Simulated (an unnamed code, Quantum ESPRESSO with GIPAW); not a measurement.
## K2ZrF6: from the crystal structure to its NMR spectrum

The task is to compute NMR shifts of K2ZrF6 site by site and to simulate its spectra.

Program: Quantum ESPRESSO with GIPAW 8.0dev (patched build). Level of theory: DFT, PBEsol, plane-wave PAW (pslibrary 1.0.0 recipes), scalar-relativistic, GIPAW; a patched development version of the program. Results are calculated unless marked as measured.

**1. Starting point**

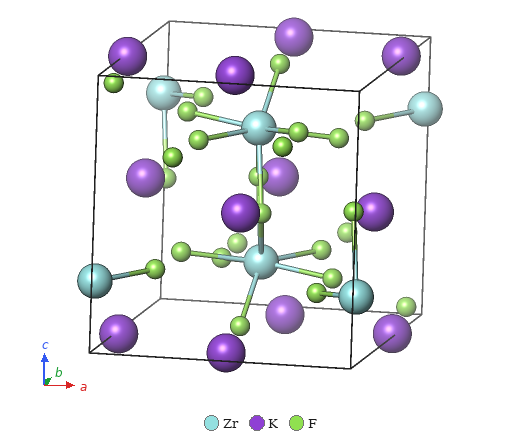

Start, viewed slightly off an axis; zirconium light teal, potassium purple, fluorine green. This picture shows the conventional cell, with its axes. Some periodic images of atoms are drawn too.

The cell is an entry of the Crystallography Open Database; it need not be the form that is stable at ambient conditions.

This structure had its atoms relaxed beforehand (DFT, PBEsol, plane-wave PAW (pslibrary 1.0.0 recipes), Quantum ESPRESSO with GIPAW), starting from the database entry, since shieldings follow bond lengths closely.

**2. The SCF step**

GIPAW is a response on top of the ground state, so the wavefunctions come first. Their errors pass straight into the induced current, hence the tight threshold. No empty states are asked for: the response is solved without them. The mesh has a spacing of 0.37 Å⁻¹ at most. The PAW files were made with ld1.x from the pslibrary 1.0.0 recipes, with GIPAW reconstruction switched on (the recipe of F slightly mended, as the packaged one fails to give a sound file).

scf.in

```
&control
  calculation = 'scf'
  prefix = 'x'
  outdir = './tmp/'
  pseudo_dir = './'
/
&system
  ibrav = 0
  nat = 18
  ntyp = 3
  ecutwfc = 55
  ecutrho = 330
  nbnd = 72
/
&electrons
  conv_thr = 1.0d-10
  mixing_beta = 0.7
  electron_maxstep = 100
/
ATOMIC_SPECIES
  Zr 91.224 Zr.pbesol-spn-kjpaw_psl.1.0.0-gipaw.UPF
  K 39.098 K.pbesol-spn-kjpaw_psl.1.0.0-gipaw.UPF
  F 18.998 F.pbesol-n-kjpaw_psl.1.0.0-gipaw.UPF
CELL_PARAMETERS angstrom
  3.28323000 -5.72220000 0.00000000
  3.28323000 5.72220000 0.00000000
  -0.06867299 0.00000000 6.94168032
ATOMIC_POSITIONS crystal
  Zr 0.04728116 0.95271884 0.25000000
  Zr 0.95271884 0.04728116 0.75000000
  K 0.36184155 0.67636307 0.00286628
  K 0.32363693 0.63815845 0.49713372
  K 0.63815845 0.32363693 0.99713372
  K 0.67636307 0.36184155 0.50286628
  F 0.06519743 0.86711876 0.54509370
  F 0.13288124 0.93480257 0.95490630
  F 0.93480257 0.13288124 0.45490630
  F 0.86711876 0.06519743 0.04509370
  F 0.38295859 0.99703312 0.27504986
  F 0.00296688 0.61704141 0.22495014
  F 0.61704141 0.00296688 0.72495014
  F 0.99703312 0.38295859 0.77504986
  F 0.27647171 0.30472602 0.21884045
  F 0.69527398 0.72352829 0.28115955
  F 0.72352829 0.69527398 0.78115955
  F 0.30472602 0.27647171 0.71884045
K_POINTS automatic
  3 3 3 0 0 0
```

On the command line:

```console
> mpirun -np 4 pw.x -nk 4 -in scf.in > scf.out
```

The log of the run:

```text
using ibrav=0 with symmetry is DISCOURAGED, use correct ibrav instead

     bravais-lattice index     =            0
     lattice parameter (alat)  =      12.4669  a.u.
     unit-cell volume          =    1760.1738 (a.u.)^3
     number of atoms/cell      =           18
     number of atomic types    =            3
     number of electrons       =       144.00
     number of Kohn-Sham states=           72
     kinetic-energy cutoff     =      55.0000  Ry
     charge density cutoff     =     330.0000  Ry
     scf convergence threshold =      1.0E-10
     mixing beta               =       0.7000
     number of iterations used =            8  plain     mixing
     Exchange-correlation= SLA-PW-PSX-PSC
                           (   1   4  10   8   0   0   0)
[...]
Zr               12.00    91.22400     Zr( 1.00)
     K                 9.00    39.09800     K ( 1.00)
     F                 7.00    18.99800     F ( 1.00)

      4 Sym. Ops., with inversion, found ( 2 have fractional translation)
[...]
number of k points=    10
[...]
Dense  grid:   178127 G-vectors     FFT dimensions: (  75,  75,  80)

     Smooth grid:    97047 G-vectors     FFT dimensions: (  60,  60,  64)

     Check: negative core charge=   -0.000003

     Initial potential from superposition of free atoms

     starting charge     143.9218, renormalised to     144.0000
     Starting wfcs are  106 randomized atomic wfcs

     Self-consistent Calculation

     iteration #  1     ecut=    55.00 Ry     beta= 0.70
     Davidson diagonalization with overlap
     ethr =  1.00E-02,  avg # of iterations =  1.0

     total energy              =   -1758.25617726 Ry
     estimated scf accuracy    <       2.49497345 Ry

     iteration #  2     ecut=    55.00 Ry     beta= 0.70
     Davidson diagonalization with overlap
     ethr =  1.73E-03,  avg # of iterations =  5.0

     total energy              =   -1758.38219663 Ry
     estimated scf accuracy    <       5.12943032 Ry

     iteration #  3     ecut=    55.00 Ry     beta= 0.70
     Davidson diagonalization with overlap
     ethr =  1.73E-03,  avg # of iterations =  4.0

     total energy              =   -1759.51518122 Ry
     estimated scf accuracy    <       0.07979237 Ry

[...]
total energy              =   -1759.52597709 Ry
[...]
iteration # 12     ecut=    55.00 Ry     beta= 0.70
     Davidson diagonalization with overlap
     ethr =  4.47E-11,  avg # of iterations =  4.0

     total energy              =   -1759.52597711 Ry
     estimated scf accuracy    <          3.9E-10 Ry

     iteration # 13     ecut=    55.00 Ry     beta= 0.70
     Davidson diagonalization with overlap
     ethr =  2.73E-13,  avg # of iterations =  3.8

     End of self-consistent calculation
     [one-electron energies left out]

!    total energy              =   -1759.52597711 Ry
     total all-electron energy =    -21590.651356 Ry
     estimated scf accuracy    <          8.1E-11 Ry

     The total energy is the sum of the following terms:
     one-electron contribution =    -442.37269032 Ry
     hartree contribution      =     302.65260700 Ry
     xc contribution           =    -194.28146395 Ry
     ewald contribution        =    -669.26595046 Ry
     one-center paw contrib.   =    -756.25847939 Ry

     convergence has been achieved in  13 iterations
[...]
JOB DONE.
```

It took 2.1 min on 4 MPI ranks of Arm Neoverse V1, shared host; peak memory 1.6 GiB.

It converged in 13 cycles to an estimated accuracy of 8e-11 Ry, on 10 irreducible k-points.

**3. GIPAW: job nmr**

The job finds the current that a weak uniform field induces (applied as a long wave, q_gipaw) and the field that this current makes at each nucleus. On atoms with p or d valence electrons much of the paramagnetic part arises close to the nucleus, where the PAW partial waves rebuild the true states. pawproj makes the reconstruction use the PAW data sets' own projectors.

nmr.in

```
&inputgipaw
  job = 'nmr'
  prefix = 'x'
  tmp_dir = './tmp/'
  restart_mode = 'from_scratch'
  verbosity = 'low'
  q_gipaw = 0.01
  spline_ps = .true.
  conv_threshold = 1.0d-11
  use_nmr_macroscopic_shape = .false.
  pawproj(1) = .true.
  pawproj(2) = .true.
  pawproj(3) = .true.
/
```

On the command line:

```console
> mpirun -np 4 gipaw.x -in nmr.in > nmr.out
```

The log of the run:

```text
[banner, memory and clock lines left out]
[a note of our patched build left out]

     Parallelizing q-star over 1 images

     IMPORTANT: XC functional enforced from input :
     Exchange-correlation= PBESOL
                           (   1   4  10   8   0   0   0)
     Any further DFT definition will be discarded
     Please, verify this is what you really want

     Check: negative core charge=   -0.000003
[...]
projs nearly linearly dependent: l=0  n1,n2= 1, 2  s=  0.99376748
[...]
projs nearly linearly dependent: l=0  n1,n2= 1, 2  s=  0.99583929
[...]
alpha_pv=     93.1388 eV

     spline_ps is .false., expect some extrapolation errors

     q-space interpolation up to    66.00 Rydberg

     GIPAW job: nmr
     NMR macroscopic correction: no
[...]
Computing the magnetic susceptibility     isolve=0    ethr=  0.1000E-10
     Starting from scratch
     k-point #    1 of    10      pool #  1    cpu time:       2.5
[...]
End of magnetic susceptibility calculation

     f-sum rule (1st term):
          -134.1541          0.0000         -0.0130
            -0.0000       -134.1606         -0.0000
            -0.0128         -0.0000       -134.2221

     f-sum rule (2nd term):
            -4.8020          0.0000          0.0131
            -0.0000         -4.7959         -0.0000
             0.0128          0.0000         -4.7343

     f-sum rule (should be  -138.9204):
          -138.9561          0.0000          0.0000
            -0.0000       -138.9564         -0.0000
             0.0000         -0.0000       -138.9564

[... susceptibilities left out ...]
     Contributions to the NMR chemical shifts: -------------------------------

     Macroscopic shape contribution in ppm:                    0.00
             0.0000          0.0000          0.0000
             0.0000          0.0000          0.0000
             0.0000          0.0000          0.0000

     Core contribution in ppm:

     Atom  1  Zr  pos: (  0.495067  0.785347  0.263054)  core sigma:        3666.73
     Atom  2  Zr  pos: (  0.489862 -0.785347  0.789161)  core sigma:        3666.73
     Atom  3  K   pos: (  0.516653  0.272806  0.003016)  core sigma:        1192.38
     Atom  4  K   pos: (  0.473481  0.272806  0.523091)  core sigma:        1192.38
     Atom  5  K   pos: (  0.468277 -0.272806  1.049199)  core sigma:        1192.38
     Atom  6  K   pos: (  0.511448 -0.272806  0.529123)  core sigma:        1192.38
     Atom  7  F   pos: (  0.458311  0.695560  0.573556)  core sigma:         305.83
     Atom  8  F   pos: (  0.521414  0.695560  1.004766)  core sigma:         305.83
     Atom  9  F   pos: (  0.526618 -0.695560  0.478659)  core sigma:         305.83
     Atom 10  F   pos: (  0.463516 -0.695560  0.047448)  core sigma:         305.83
     Atom 11  F   pos: (  0.683917  0.532628  0.289411)  core sigma:         305.83
     Atom 12  F   pos: (  0.306218  0.532628  0.236696)  core sigma:         305.83
     Atom 13  F   pos: (  0.301013 -0.532628  0.762803)  core sigma:         305.83
     Atom 14  F   pos: (  0.678712 -0.532628  0.815519)  core sigma:         305.83
     Atom 15  F   pos: (  0.286966  0.024507  0.230267)  core sigma:         305.83
     Atom 16  F   pos: (  0.703168  0.024507  0.295840)  core sigma:         305.83
     Atom 17  F   pos: (  0.697963 -0.024507  0.821948)  core sigma:         305.83
     Atom 18  F   pos: (  0.281762 -0.024507  0.756374)  core sigma:         305.83

     Bare contribution in ppm:

     Atom  1  Zr  pos: (  0.495067  0.785347  0.263054)  bare sigma:          -8.25
[...]
Atom  2  Zr  pos: (  0.489862 -0.785347  0.789161)  bare sigma:          -8.25
[...]
Atom  3  K   pos: (  0.516653  0.272806  0.003016)  bare sigma:         122.11
[...]
Atom  4  K   pos: (  0.473481  0.272806  0.523091)  bare sigma:         122.11
[...]
Atom  5  K   pos: (  0.468277 -0.272806  1.049199)  bare sigma:         122.11
[...]
Atom  6  K   pos: (  0.511448 -0.272806  0.529123)  bare sigma:         122.11
[...]
Atom  7  F   pos: (  0.458311  0.695560  0.573556)  bare sigma:          60.44
[...]
Atom  8  F   pos: (  0.521414  0.695560  1.004766)  bare sigma:          60.44
[...]
Atom  9  F   pos: (  0.526618 -0.695560  0.478659)  bare sigma:          60.44
[...]
Atom 10  F   pos: (  0.463516 -0.695560  0.047448)  bare sigma:          60.44
[...]
Atom 11  F   pos: (  0.683917  0.532628  0.289411)  bare sigma:          57.30
[...]
Atom 12  F   pos: (  0.306218  0.532628  0.236696)  bare sigma:          57.30
[...]
Atom 13  F   pos: (  0.301013 -0.532628  0.762803)  bare sigma:          57.30
[...]
Atom 14  F   pos: (  0.678712 -0.532628  0.815519)  bare sigma:          57.30
[...]
Atom 15  F   pos: (  0.286966  0.024507  0.230267)  bare sigma:          52.33
[...]
Atom 16  F   pos: (  0.703168  0.024507  0.295840)  bare sigma:          52.33
[...]
Atom  9  F   pos: (  0.526618 -0.695560  0.478659)  para_oo sigma:           0.50
[...]
Atom 10  F   pos: (  0.463516 -0.695560  0.047448)  para_oo sigma:           0.50
[...]
Atom 11  F   pos: (  0.683917  0.532628  0.289411)  para_oo sigma:           0.72
[...]
Atom 12  F   pos: (  0.306218  0.532628  0.236696)  para_oo sigma:           0.72
[...]
Atom 13  F   pos: (  0.301013 -0.532628  0.762803)  para_oo sigma:           0.72
[...]
Atom 14  F   pos: (  0.678712 -0.532628  0.815519)  para_oo sigma:           0.72
[...]
Atom 15  F   pos: (  0.286966  0.024507  0.230267)  para_oo sigma:           0.67
[...]
Atom 16  F   pos: (  0.703168  0.024507  0.295840)  para_oo sigma:           0.67
[...]
Atom 17  F   pos: (  0.697963 -0.024507  0.821948)  para_oo sigma:           0.67
[...]
Atom 18  F   pos: (  0.281762 -0.024507  0.756374)  para_oo sigma:           0.67
[...]
Paramagnetic US L_R Q_R contribution in ppm:

     Atom  1  Zr  pos: (  0.495067  0.785347  0.263054)  para_lq sigma:         968.13
[...]
Atom  2  Zr  pos: (  0.489862 -0.785347  0.789161)  para_lq sigma:         968.13
[...]
Atom  3  K   pos: (  0.516653  0.272806  0.003016)  para_lq sigma:         103.07
[...]
Atom  4  K   pos: (  0.473481  0.272806  0.523091)  para_lq sigma:         103.07
[...]
Atom  5  K   pos: (  0.468277 -0.272806  1.049199)  para_lq sigma:         103.07
[...]
Atom  6  K   pos: (  0.511448 -0.272806  0.529123)  para_lq sigma:         103.07
[...]
Atom  7  F   pos: (  0.458311  0.695560  0.573556)  para_lq sigma:        -311.11
[...]
Atom  8  F   pos: (  0.521414  0.695560  1.004766)  para_lq sigma:        -311.11
[...]
Atom  9  F   pos: (  0.526618 -0.695560  0.478659)  para_lq sigma:        -311.11
[...]
Atom 10  F   pos: (  0.463516 -0.695560  0.047448)  para_lq sigma:        -311.11
[...]
Atom 11  F   pos: (  0.683917  0.532628  0.289411)  para_lq sigma:        -312.53
[...]
Atom 12  F   pos: (  0.306218  0.532628  0.236696)  para_lq sigma:        -312.53
[...]
Atom 13  F   pos: (  0.301013 -0.532628  0.762803)  para_lq sigma:        -312.53
[...]
Atom 14  F   pos: (  0.678712 -0.532628  0.815519)  para_lq sigma:        -312.53
[...]
Atom 15  F   pos: (  0.286966  0.024507  0.230267)  para_lq sigma:        -313.93
[...]
Atom 16  F   pos: (  0.703168  0.024507  0.295840)  para_lq sigma:        -313.93
[...]
Atom 17  F   pos: (  0.697963 -0.024507  0.821948)  para_lq sigma:        -313.93
[...]
Atom 18  F   pos: (  0.281762 -0.024507  0.756374)  para_lq sigma:        -313.93
[...]
Total NMR chemical shifts in ppm: ---------------------------------------
     (adopting the Simpson convention for anisotropy and asymmetry)-----------

     Atom  1  Zr  pos: (  0.495067  0.785347  0.263054)  Total sigma:        1886.84
          2054.4673          0.0000        -23.6477
             0.0000       1802.5179         -0.0000
           -21.3136         -0.0000       1803.5325

     Zr      1    anisotropy:    254.44    eta:    0.0058
[...]
Atom  2  Zr  pos: (  0.489862 -0.785347  0.789161)  Total sigma:        1886.84
[... its tensor is left out ...]
     Atom  3  K   pos: (  0.516653  0.272806  0.003016)  Total sigma:        1200.85
          1198.8988         -2.1150         -3.8604
            -0.8409       1198.0924          3.5882
            -4.1161          4.7027       1205.5707

     K       3    anisotropy:     12.47    eta:    0.1234
[...]
Atom  4  K   pos: (  0.473481  0.272806  0.523091)  Total sigma:        1200.85
[... its tensor is left out ...]
     Atom  5  K   pos: (  0.468277 -0.272806  1.049199)  Total sigma:        1200.85
[... its tensor is left out ...]
     Atom  6  K   pos: (  0.511448 -0.272806  0.529123)  Total sigma:        1200.85
[... its tensor is left out ...]
     Atom  7  F   pos: (  0.458311  0.695560  0.573556)  Total sigma:         139.05
           121.6471         -5.2541         12.5840
            -7.6491        103.5826          2.8479
            13.3795         -4.0613        191.9303

     F       7    anisotropy:     82.85    eta:    0.3643
[...]
Atom  8  F   pos: (  0.521414  0.695560  1.004766)  Total sigma:         139.05
[... its tensor is left out ...]
     Atom  9  F   pos: (  0.526618 -0.695560  0.478659)  Total sigma:         139.05
[... its tensor is left out ...]
     Atom 10  F   pos: (  0.463516 -0.695560  0.047448)  Total sigma:         139.05
[... its tensor is left out ...]
     Atom 11  F   pos: (  0.683917  0.532628  0.289411)  Total sigma:         122.47
            87.3216       -122.6077         33.3957
          -104.0050        158.2997          3.9227
            30.7273         10.2233        121.7812

     F      11    anisotropy:   -188.47    eta:    0.9193
[...]
Atom 12  F   pos: (  0.306218  0.532628  0.236696)  Total sigma:         122.47
[... its tensor is left out ...]
     Atom 13  F   pos: (  0.301013 -0.532628  0.762803)  Total sigma:         122.47
[... its tensor is left out ...]
     Atom 14  F   pos: (  0.678712 -0.532628  0.815519)  Total sigma:         122.47
[... its tensor is left out ...]
     Atom 15  F   pos: (  0.286966  0.024507  0.230267)  Total sigma:          94.74
           217.8232        111.7575        -18.1526
           110.9967        -10.6411        -23.0804
           -15.9585        -24.3541         77.0242

     F      15    anisotropy:    257.46    eta:    0.7770
[...]
Atom 16  F   pos: (  0.703168  0.024507  0.295840)  Total sigma:          94.74
[... its tensor is left out ...]
     Atom 17  F   pos: (  0.697963 -0.024507  0.821948)  Total sigma:          94.74
[... its tensor is left out ...]
     Atom 18  F   pos: (  0.281762 -0.024507  0.756374)  Total sigma:          94.74
[... its tensor is left out ...]
```

The job ended after 28 min (4 MPI ranks; peak memory 0.97 GiB; 1.8 h of CPU time).

The f-sum rule is met to 0.036 of 138.9 (0.03 %). Converged shieldings require that this miss be small, but a small miss does not prove them.

From the symmetric part of each tensor, with principal values σ11 ≤ σ22 ≤ σ33: σ_iso is their mean, the span is σ33 − σ11 and the skew 3(σ_iso − σ22)/span. (gipaw.x prints an anisotropy in another convention.)

| site | atom no. | atoms in cell | σ_iso (ppm) | span (ppm) | skew |
| --- | --- | --- | --- | --- | --- |
| Zr | 1 | 2 | 1887 | 255 | 0.99 |
| K | 3 | 4 | 1200.9 | 13.0 | 0.84 |
| F(1) | 7 | 4 | 139.1 | 92.9 | 0.57 |
| F(2) | 11 | 4 | 122.5 | 246.2 | -0.06 |
| F(3) | 15 | 4 | 94.7 | 324.1 | 0.18 |

The macroscopic shape term is switched off. For a spherical sample the valence susceptibility of this run would add about 7 ppm to every site, a rough estimate, since the susceptibility converges slowly and lacks part of the PAW terms. Differences within the crystal don't depend on it, but shieldings of different compounds can't be compared to better than a few ppm without it.

In this run the largest span is that of F(3) (site symmetry 1), with principal values -57.8, 75.6 and 266.4 ppm. On F(2) the most shielded direction lies along its short bond to Zr. On F(3) the most shielded direction lies along its short bond to Zr.

(Part 1 of 2 ends here.)

[Banner, clock, file and message-heading lines were taken out of the pw.x and gipaw.x logs.]

[Logs are printed without paths, hosts, clocks, repeated set-up lines and the standing remarks that a program may print on its own settings, such as how far it seeks lower states.]

[Hosts, paths, dates, database ids (printed as entryN), source tags and the programs' standing remarks are cut or masked in the printed files.]

[Where no reference line passes its bar on scatter, no shift is given, so a measured shift of this compound may stand uncompared.]
